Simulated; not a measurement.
# Formation energy of O_i in SnO₂

An O interstitial, placed in a void with 4 neighbours (O_i) in SnO₂ (P4₂/mnm), in a supercell of 72 atoms, by r²SCAN. Zero on the horizontal axis is the valence edge.

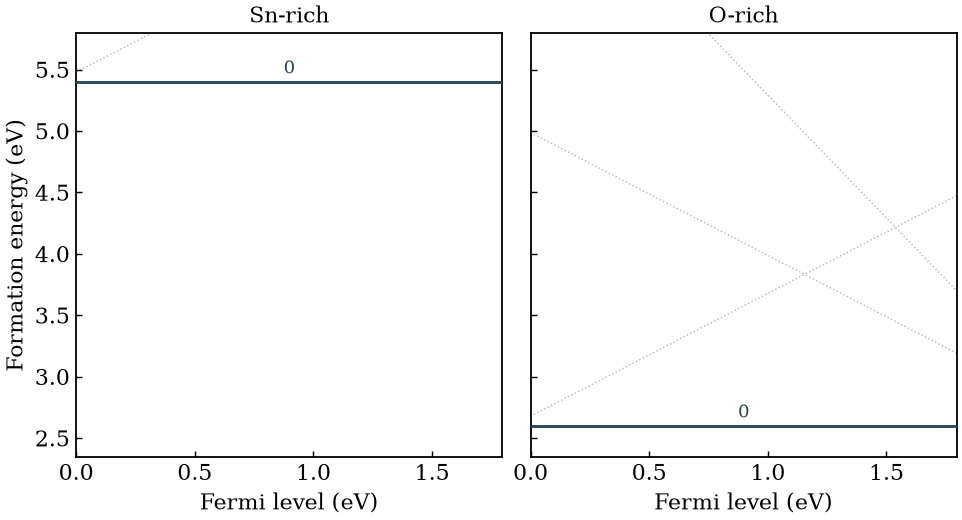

Of the charge states that were run, from +1 to −2, 0 is the lowest for every Fermi level in the gap, so no transition level lies there. Going from Sn-rich to O-rich conditions lowers all formation energies by 2.80 eV and leaves the transition levels where they are. Dotted lines continue the other charge states. Each limit is set by that element alone; where another compound of these elements is stable, the true range is narrower. Charge states from +1 to −2 were run. Only this site was run; in some charge states another one may be lower. The corrections for finite cell size reach 0.34 eV. The gap is 1.80 eV in r²SCAN, as a rule still less than the measured one.

Values given without a source come from calculations.

Wall times in the study that this comes from, which may hold more runs than are used here, all on 4 threads of Arm Neoverse V2, shared host:

| run | level | formula | atoms | charge | k-mesh | cutoff | runs | wall time |
| --- | --- | --- | --- | --- | --- | --- | --- | --- |
| relaxation of atoms | r2SCAN | Sn24O49 | 73 | -2 to 0 | 1×1×1 | 500 eV | 2 | 6.6 to 8 min each |
| relaxation of atoms | r2SCAN, spin-polarised | Sn24O49 | 73 | -2 to +1 | 1×1×1 | 500 eV | 4 | 10 to 18 min each |
| relaxation of atoms and bands | r2SCAN | SnO2 | 6 | 0 | 2×2×3 | 500 eV | 1 | 6.1 s |
| SCF, from a saved state | r2SCAN | Sn24O49 | 73 | -2 to 0 | 2×2×2 | 500 eV | 6 | 2.5 to 4.1 min each |
| SCF and fields at the nuclei, from a saved state | r2SCAN, spin-polarised | Sn24O49 | 73 | -2 to +1 | 2×2×2 | 500 eV | 4 | 5.6 to 5.9 min each |
| SCF and bands | r2SCAN | SnO2 | 6 | 0 | 4×4×6 | 500 eV | 1 | 2.9 s |
| place-levels (post-processing) | r2SCAN | Sn24O49 | 73 | 0 | – | – | 1 | 0.59 s |

Each time is that of one step. Some steps read the files of earlier runs, which need not all be listed here.
